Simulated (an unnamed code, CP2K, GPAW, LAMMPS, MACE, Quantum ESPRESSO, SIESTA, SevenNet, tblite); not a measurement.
# Amorphous TiO2 (84 atoms) in SIESTA

Wanted: SIESTA inputs and outputs for amorphous TiO2 (84 atoms), checked against a plane-wave reference.

Calculated with SIESTA 5.4.2; the method is named at each step.

## (1) Starting point

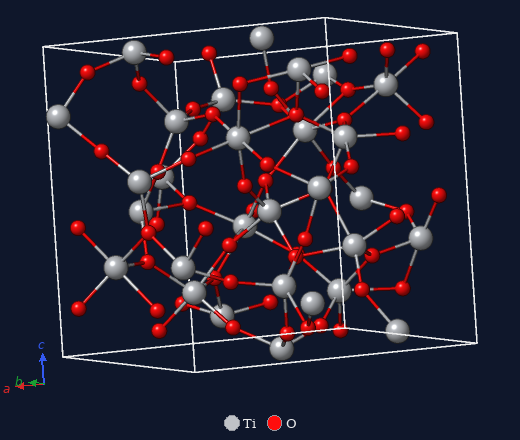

Start, viewed from a free direction; titanium light grey, oxygen red. Some periodic images of atoms are drawn too.

The cell holds 84 atoms: 28 Ti and 56 O. Cell: a = 10.274 Å, b = 10.274 Å, c = 10.274 Å, α = 90.0°, β = 90.0°, γ = 90.0°. 84 atoms (28 Ti, 56 O) placed at random at 3.55 g/cm³, melted at 5000 K for 10 ps at fixed volume with the Morse and Coulomb pair potential with partial charges (Pedone, Malavasi, Menziani, Cormack and Segre, J. Phys. Chem. B 110, 11780 (2006)). Quenched from 5000 K to 300 K at 10 K/ps and fixed volume, held 10 ps at zero pressure.

The yardstick, on the same geometry:

* method: Kohn-Sham DFT, PBE, PAW, plane waves (unnamed code); cutoff 420 eV, Γ point, fermi-dirac smearing of 0.05 eV; PAW set soft_2
* r.m.s. force component: 0.7986 eV/Å
* longest force: 2.72 eV/Å
* pressure: 3.944 GPa
* gap (highest filled to lowest empty level): 2.251 eV
* SCF cycles: 12
* time: 22 s on 4 threads of Arm Neoverse V1, shared host
* CPU time: 84 s

## (2) PBE, DZP, shift 0.01 Ry, mesh 500 Ry

Method: Kohn-Sham DFT, PBE, PseudoDojo 0.4.1 norm-conserving pseudopotentials (converted to PSML), numerical atomic orbitals (DZP), diagonalisation.

The .psml files are PseudoDojo norm-conserving potentials that we converted to this format, checked against plane waves on the same files for H, C, O, Si, Ge and Ca alone.

Contents of input.fdf:

```
SystemLabel cell
NumberOfAtoms 84
NumberOfSpecies 2
%block ChemicalSpeciesLabel
  1 22 Ti
  2 8 O
%endblock ChemicalSpeciesLabel
LatticeConstant 1.0 Ang
%block LatticeVectors
  10.27383 0.00000 0.00000
  0.00000 10.27383 0.00000
  0.00000 0.00000 10.27383
%endblock LatticeVectors
PAO.BasisSize DZP
PAO.EnergyShift 0.01 Ry
XC.Functional GGA
XC.Authors PBE
MeshCutoff 500 Ry
%block kgrid_Monkhorst_Pack
  1 0 0 0.0
  0 1 0 0.0
  0 0 1 0.0
%endblock kgrid_Monkhorst_Pack
SolutionMethod diagon
OccupationFunction FD
ElectronicTemperature 580 K
SCF.Mixer.Method Pulay
SCF.Mixer.Weight 0.15
SCF.Mixer.History 8
SCF.Mix Hamiltonian
MaxSCFIterations 300
SCF.DM.Tolerance 1e-04
SCF.H.Tolerance 1.0e-3 eV
WriteForces T
Write.HirshfeldPop T
Write.VoronoiPop T
Write.DM F
Write.H F
XML.Write F
AtomicCoordinatesFormat Fractional
%block AtomicCoordinatesAndAtomicSpecies
  0.72862 0.60616 0.75268 1
  0.10328 0.15379 0.34088 1
  0.46933 0.47556 0.00346 1
  0.21479 0.75905 0.86476 1
  0.94289 0.27825 0.60985 1
  0.04671 0.49875 0.01870 1
  0.33463 0.71842 0.17988 1
  0.58939 0.92722 0.25181 1
  0.17704 0.52204 0.65524 1
  0.16131 0.21886 0.83795 1
  0.19365 0.46741 0.31015 1
  0.44189 0.76438 0.66519 1
  0.42538 0.28558 0.71238 1
  0.12010 0.97438 0.09158 1
  0.70744 0.96320 0.53832 1
  0.96726 0.98758 0.77190 1
  0.36387 0.02126 0.50059 1
  0.14550 0.81147 0.47426 1
  0.80469 0.18722 0.15436 1
  0.87964 0.81180 0.28595 1
  0.74809 0.85142 0.96521 1
  0.38013 0.20125 0.19532 1
  0.46133 0.51889 0.44348 1
  0.71260 0.27222 0.83826 1
  0.90102 0.54684 0.48053 1
  0.45965 0.03366 0.90593 1
  0.75076 0.50546 0.20814 1
  0.64905 0.30729 0.42302 1
  0.28892 0.64124 0.73220 2
  0.48303 0.39947 0.84683 2
  0.55485 0.90963 0.60091 2
  0.48062 0.80809 0.20224 2
  0.53020 0.38485 0.55412 2
  0.79428 0.63019 0.59599 2
  0.69614 0.13223 0.48607 2
  0.82935 0.21416 0.72646 2
  0.74505 0.43790 0.80256 2
  0.21812 0.28420 0.28927 2
  0.56387 0.17213 0.81173 2
  0.39173 0.16115 0.59384 2
  0.49499 0.25637 0.32063 2
  0.00264 0.21185 0.46678 2
  0.98543 0.85330 0.42160 2
  0.14365 0.54035 0.15970 2
  0.09921 0.65817 0.54618 2
  0.83960 0.95136 0.65004 2
  0.96358 0.14035 0.21092 2
  0.99010 0.87691 0.16082 2
  0.44167 0.07872 0.07925 2
  0.76181 0.32009 0.26576 2
  0.09975 0.61497 0.90501 2
  0.06184 0.14423 0.71119 2
  0.69058 0.06088 0.19410 2
  0.89355 0.48252 0.09986 2
  0.61759 0.51494 0.08292 2
  0.03429 0.47450 0.38922 2
[... 24 atom lines left out ...]
  0.09470 0.06669 0.94640 2
  0.80302 0.70813 0.87662 2
  0.37188 0.87652 0.82712 2
  0.09238 0.85836 0.77798 2
%endblock AtomicCoordinatesAndAtomicSpecies
```

Started as:

```
$ OMP_NUM_THREADS=1 mpirun -np 4 siesta < input.fdf > output.txt
```

What it wrote:

```text
Version         : 5.4.2
reinit: System Name:
reinit: System Label: cell
initatom: Reading input for the pseudopotentials and atomic orbitals ----------
Species number:   1 Atomic number:   22 Label: Ti
Species number:   2 Atomic number:    8 Label: O
Ground state valence configuration (from tables):   4s02  4p00  3d02  4f00
Ground state valence configuration (from tables):   2s02  2p04  3d00  4f00
---- Processing specs for species: Ti
GGA--PBE XC_GGA_X_PBE--XC_GGA_C_PBE pb
Semicore shell(s) with  8 electrons included in the valence for Ti
---- Processing specs for species: O
GGA--PBE XC_GGA_X_PBE--XC_GGA_C_PBE pb
Semicore shell(s): 3s 3p
Fallback to non-perturbative polarization scheme for Ti
Please see the manual if this is not desired in principle
Ti pseudopotential only contains V_ls up to l=2 -- lmxkb reset.
O pseudopotential only contains V_ls up to l=2 -- lmxkb reset.
Using PAO.SplitTailNorm
%block ChemicalSpeciesLabel
    1   22 Ti                      # Species index, atomic number, species label
    2    8 O                       # Species index, atomic number, species label
%endblock ChemicalSpeciesLabel
%block PAO.Basis                 # Define Basis set
Ti                    5                    # Species label, number of l-shells
 n=3   0   1                         # n, l, Nzeta
   2.839
   1.000
 n=4   0   2                         # n, l, Nzeta
   7.610      5.692
   1.000      1.000
 n=3   1   1                         # n, l, Nzeta
   3.183
   1.000
 n=4   1   1                         # n, l, Nzeta
   7.610
   1.000
 n=3   2   2                         # n, l, Nzeta
   5.233      3.462
   1.000      1.000
O                     2                    # Species label, number of l-shells
 n=2   0   2                         # n, l, Nzeta
   3.532      2.299
   1.000      1.000
 n=2   1   2 P   1                   # n, l, Nzeta, Polarization, NzetaPol
   4.300      2.782
   1.000      1.000
%endblock PAO.Basis
coor:   Atomic-coordinates input format  =     Fractional
siesta: System type = bulk
initatomlists: Number of atoms, orbitals, and projectors:     84  1260  1232
siesta: ******************** Simulation parameters ****************************
Total number of electrons:   672.000000
Total ionic charge:   672.000000
 Kpoints in:            1 . Kpoints trimmed:            1
siesta: k-grid: Number of k-points = 1
siesta: k-points from Monkhorst-Pack grid
siesta: k-cutoff (effective) =     5.137 Ang
siesta: k-point supercell and displacements
siesta: k-grid:     1     0     0      0.000
siesta: k-grid:     0     1     0      0.000
siesta: k-grid:     0     0     1      0.000
                     ====================================
                        Single-point calculation
                     ====================================
outcell: Unit cell vectors (Ang):
       10.273830    0.000000    0.000000
        0.000000   10.273830    0.000000
        0.000000    0.000000   10.273830
outcell: Cell vector modules (Ang)   :   10.273830   10.273830   10.273830
outcell: Cell angles (23,13,12) (deg):     90.0000     90.0000     90.0000
outcell: Cell volume (Ang**3)        :   1084.4190
Gamma-point calculation with multiply-connected orbital pairs
Gamma-point calculation with multiply-connected orbital pairs
Folding of H and S implicitly performed
Folding of H and S implicitly performed
new_DM -- step:     1
Initializing Density Matrix...
Attempting to read DM from file... Failed...
DM filled with atomic data:
InitMesh: MESH = 144 x 144 x 144 = 2985984
InitMesh: Mesh cutoff (required, used) =   500.000   542.953 Ry
stepf: Fermi-Dirac step function
        iscf     Eharris(eV)        E_KS(eV)     FreeEng(eV)     dDmax    Ef(eV) dHmax(eV)
   scf:    1   -69642.957496   -70210.790916   -70210.790916  1.843367 -4.828770 17.381115
   scf:    2   -70574.296378   -70416.436627   -70416.436627  0.089781 -5.263289  9.975483
   scf:    3   -70412.090321   -70481.776156   -70481.776158  0.182234 -6.109910  5.849674
   scf:    4   -70496.482280   -70498.135285   -70498.135285  0.080067 -5.964390  1.639070
   scf:    5   -70494.174604   -70496.576672   -70496.576672  0.018012 -6.019424  2.704783
   scf:    6   -70500.205556   -70498.800475   -70498.800475  0.022276 -6.068389  1.255094
[...]
scf:   13   -70499.209859   -70499.209850   -70499.209850  0.000175 -6.132632  0.002623
   scf:   14   -70499.209860   -70499.209856   -70499.209856  0.000180 -6.131860  0.000540
   scf:   15   -70499.209857   -70499.209856   -70499.209856  0.000052 -6.131729  0.000220
SCF Convergence by DM+H criterion
max |DM_out - DM_in|         :     0.0000522455
max |H_out - H_in|      (eV) :     0.0002200927
SCF cycle converged after 15 iterations
Using DM_out to compute the final energy and forces
siesta: E_KS(eV) =           -70499.2099
siesta: E_KS - E_eggbox =    -70499.2099
siesta: Atomic forces (eV/Ang):
     1   -0.369896    0.159284    1.633248
     2   -0.279526   -0.008580   -2.289455
     3   -0.654480   -0.005625    0.287831
     4   -0.390715    0.760327   -0.766672
     5   -1.109355    0.965945    1.004250
     6    0.620834   -1.261400   -0.603638
[...]
82    0.181263   -0.465531   -0.260221
    83    0.020172   -0.328858   -0.453147
    84   -0.053409   -0.283652   -0.370389
----------------------------------------
   Tot   -0.001974    0.039347   -0.000422
----------------------------------------
   Max    2.289455
   Res    0.828368    sqrt( Sum f_i^2 / 3N )
----------------------------------------
   Max    2.289455    constrained
Stress tensor Voigt[x,y,z,yz,xz,xy] (kbar):      -32.32      -25.70      -52.38      -24.52        3.09        8.18
(Free)E + p*V (eV/cell)   -70474.3017
Target enthalpy (eV/cell)   -70499.2099
siesta: Program's energy decomposition (eV):
siesta: Ebs     =    -16148.969677
siesta: Eions   =    104167.520018
siesta: Ena     =     14902.687925
siesta: Ekin    =     34563.102650
siesta: Enl     =     -3396.391137
siesta: DEna    =       550.617678
siesta: DUscf   =        43.562936
siesta: Ex      =    -12152.715316
siesta: Ec      =      -842.554574
siesta: Exc     =    -12995.269890
siesta: Eharris =    -70499.209857
siesta: Etot    =    -70499.209856
siesta: FreeEng =    -70499.209856
siesta: Final energy (eV):
siesta:  Band Struct. =  -16148.969677
siesta:       Kinetic =   34563.102650
siesta:       Hartree =   21323.806386
siesta:         Exch. =  -12152.715316
siesta:         Corr. =    -842.554574
siesta:   Exch.-corr. =  -12995.269890
siesta:  Ion-electron =  -78848.593909
siesta:       Ion-ion =  -34542.255093
siesta:         Total =  -70499.209856
siesta:         Fermi =      -6.131729
siesta: Stress tensor (static) (eV/Ang**3):
siesta:    -0.020174    0.005103    0.001929
siesta:     0.005103   -0.016043   -0.015302
siesta:     0.001929   -0.015302   -0.032690
siesta: Cell volume =       1084.419019 Ang**3
siesta: Pressure (static):
siesta:                Solid            Molecule  Units
siesta:           0.00025016          0.00034090  Ry/Bohr**3
siesta:           0.02296908          0.03130044  eV/Ang**3
siesta:          36.80052981         50.14882788  kBar
    Orbital volume contribution        =          38.603543 eV
    (Free)E + p_basis*V_orbitals       =      -70460.606314 eV
    (Free)Eharris+ p_basis*V_orbitals  =      -70460.606314 eV
Hirshfeld Atomic Populations:
Atom #   charge [q] valence [e]  Species
     1     0.515278   11.484722  Ti
     2     0.529014   11.470986  Ti
     3     0.516864   11.483136  Ti
     4     0.481695   11.518305  Ti
     5     0.497646   11.502354  Ti
     6     0.535178   11.464822  Ti
[...]
29    -0.248222    6.248222  O
    30    -0.264832    6.264832  O
    31    -0.255185    6.255185  O
    32    -0.238942    6.238942  O
    33    -0.260312    6.260312  O
    34    -0.262577    6.262577  O
[...]
--------------------
 Total    -0.000051
Voronoi Atomic Populations:
Atom #   charge [q] valence [e]  Species
[...]
26     0.552549   11.447451  Ti
    27     0.557213   11.442787  Ti
    28     0.529404   11.470596  Ti
[...]
82    -0.272285    6.272285  O
    83    -0.315542    6.315542  O
    84    -0.251157    6.251157  O
--------------------
 Total    -0.000051
```

Banners, paths, timers and routine set-up lines are dropped from the logs unmarked, and long logs keep their key lines alone; longer cuts are marked.

Numbers from this run, and their distance from the reference:

```yaml
r_m_s_force_component: 0.8284 eV/Å
r_m_s_difference_of_force_components: 62.99 meV/Å
longest_difference_of_force_vectors: 204.6 meV/Å
force_difference_over_r_m_s_force: 7.888 %
slope_of_forces_against_the_reference_s: 1.035
correlation_of_force_components: 0.9977
spacing_of_highest_filled_and_lowest_empty_level: 2.07 eV
gap_difference: -0.1812 eV
pressure: 3.68 GPa
pressure_difference: -0.264 GPa
```

Length of the force difference by element (eV/Å):

| element | atoms | mean | most |
| --- | --- | --- | --- |
| O | 56 | 0.11 | 0.20 |
| Ti | 28 | 0.089 | 0.15 |

Levels nearest the highest filled one (eV from it): -0.49, -0.48, -0.41, -0.40, -0.38, -0.34, -0.24, -0.21, -0.19, -0.13, -0.06, 0.00, 2.07, 2.33, 2.40, 2.41, 2.47, 2.49, 2.56, 2.58, 2.63, 2.65, 2.68, 2.69.

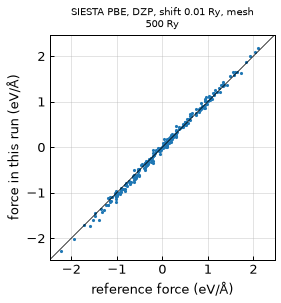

Force components against those of the reference; the line marks equality.

A closer look about O32, which bears the longest force: 13 atoms, nearest first, numbered in the order of the input, with positions taken from that point.

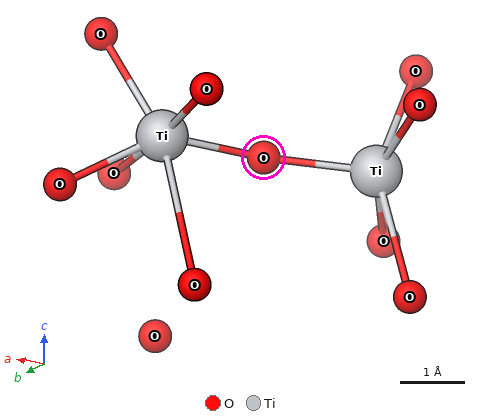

The atoms of the table, within 3.4 Å (arrows a, b, c point along x, y, z); some may hide others; the central atom is ringed.

| atom | x | y | z | distance (Å) | bonds | Hirshfeld charge (e) | Fx | Fy | Fz (eV/Å) |
| --- | --- | --- | --- | --- | --- | --- | --- | --- | --- |
| O32 | 0.00 | 0.00 | 0.00 | 0.00 | 2 | -0.24 | -1.44 | -2.02 | -1.27 |
| Ti8 | 1.12 | 1.22 | 0.51 | 1.73 | 5 | 0.52 | 2.18 | 1.37 | 0.89 |
| Ti7 | -1.50 | -0.92 | -0.23 | 1.78 | 5 | 0.53 | -0.92 | -0.89 | 0.28 |
| O79 | -0.11 | 1.93 | 1.67 | 2.55 | 2 | -0.24 | 0.56 | 0.38 | -0.92 |
| O67 | -1.06 | -1.88 | -1.71 | 2.75 | 2 | -0.26 | -0.68 | 0.23 | -1.18 |
| O65 | 2.71 | 0.01 | -0.69 | 2.80 | 3 | -0.28 | -0.31 | -0.02 | 1.65 |
| O64 | -2.63 | -0.36 | 1.20 | 2.91 | 2 | -0.26 | -0.38 | -0.23 | 0.09 |
| O68 | -1.15 | -2.72 | 0.86 | 3.08 | 3 | -0.25 | -0.78 | 1.05 | -1.19 |
| O49 | -0.40 | 2.78 | -1.26 | 3.08 | 2 | -0.25 | 0.44 | -0.77 | -0.37 |
| O76 | 2.51 | 0.74 | 1.83 | 3.19 | 3 | -0.24 | -0.09 | -0.77 | -1.00 |
| O72 | 1.23 | 1.25 | -2.78 | 3.29 | 2 | -0.26 | -0.68 | 0.30 | -0.30 |
| O66 | -2.77 | 0.19 | -1.78 | 3.30 | 3 | -0.25 | 1.10 | -0.16 | 2.00 |
| O53 | 2.16 | 2.60 | -0.08 | 3.38 | 2 | -0.25 | 0.04 | 0.49 | -0.61 |

Forces lie 7.9 % from the reference's.

## (3) PBE, SZP, shift 0.01 Ry, mesh 500 Ry

Method: Kohn-Sham DFT, PBE, PseudoDojo 0.4.1 norm-conserving pseudopotentials (converted to PSML), numerical atomic orbitals (SZP), diagonalisation.

input.fdf: that of step 2 with these lines changed.

```diff
@@ -13,3 +13,3 @@
 %endblock LatticeVectors
-PAO.BasisSize DZP
+PAO.BasisSize SZP
 PAO.EnergyShift 0.01 Ry
```

Started as:

```
$ OMP_NUM_THREADS=1 mpirun -np 2 siesta < input.fdf > output.txt
```

What it wrote:

```text
Version         : 5.4.2
reinit: System Name:
reinit: System Label: cell
initatom: Reading input for the pseudopotentials and atomic orbitals ----------
Species number:   1 Atomic number:   22 Label: Ti
Species number:   2 Atomic number:    8 Label: O
Ground state valence configuration (from tables):   4s02  4p00  3d02  4f00
[... lines left out ...]
        iscf     Eharris(eV)        E_KS(eV)     FreeEng(eV)     dDmax    Ef(eV) dHmax(eV)
[... lines left out ...]
SCF Convergence by DM+H criterion
[... lines left out ...]
SCF cycle converged after 14 iterations
[... lines left out ...]
   Max    2.585866
[... lines left out ...]
   Max    2.585866    constrained
Stress tensor Voigt[x,y,z,yz,xz,xy] (kbar):      -31.02      -24.02      -53.54      -25.92        2.96        8.36
[... lines left out ...]
siesta: FreeEng =    -70487.876810
[... lines left out ...]
siesta:         Fermi =      -5.994238
[... lines left out ...]
siesta:           0.02259089          0.03111395  eV/Ang**3
siesta:          36.19459377         49.85004982  kBar
    Orbital volume contribution        =          32.240192 eV
    (Free)E + p_basis*V_orbitals       =      -70455.636618 eV
    (Free)Eharris+ p_basis*V_orbitals  =      -70455.636621 eV
Hirshfeld Atomic Populations:
Atom #   charge [q] valence [e]  Species
     1     0.518100   11.481900  Ti
     2     0.532343   11.467657  Ti
     3     0.518202   11.481798  Ti
[...]
29    -0.247309    6.247309  O
    30    -0.264621    6.264621  O
    31    -0.253989    6.253989  O
[...]
--------------------
 Total    -0.000053
Voronoi Atomic Populations:
Atom #   charge [q] valence [e]  Species
[...]
27     0.539177   11.460823  Ti
    28     0.507530   11.492470  Ti
[...]
83    -0.289987    6.289987  O
    84    -0.249811    6.249811  O
--------------------
 Total    -0.000053
```

Against the reference:

```yaml
r_m_s_force_component: 0.872 eV/Å
r_m_s_difference_of_force_components: 105.2 meV/Å
longest_difference_of_force_vectors: 423.5 meV/Å
force_difference_over_r_m_s_force: 13.17 %
slope_of_forces_against_the_reference_s: 1.087
correlation_of_force_components: 0.9959
spacing_of_highest_filled_and_lowest_empty_level: 1.988 eV
gap_difference: -0.2631 eV
pressure: 3.619 GPa
pressure_difference: -0.3245 GPa
```

This is a coarse setting, run to see what it loses.

Against the first run (7.9 %), the force difference from the reference is 13 %, with 868 basis functions against 1260: the smaller basis costs accuracy.

(Continued in part 2 of 2.)

[Also dropped from logs without a mark: logging warnings of Python, and SIESTA's first energy breakdown and zero terms.]

[Logs are printed without paths, hosts, clocks, repeated set-up lines and the standing remarks that a program may print on its own settings, such as how far it seeks lower states.]

[Hosts, paths, dates, database ids (printed as entryN), source tags and the programs' standing remarks are cut or masked in the printed files.]

[This study's Quantum ESPRESSO runs used version 7.5.]
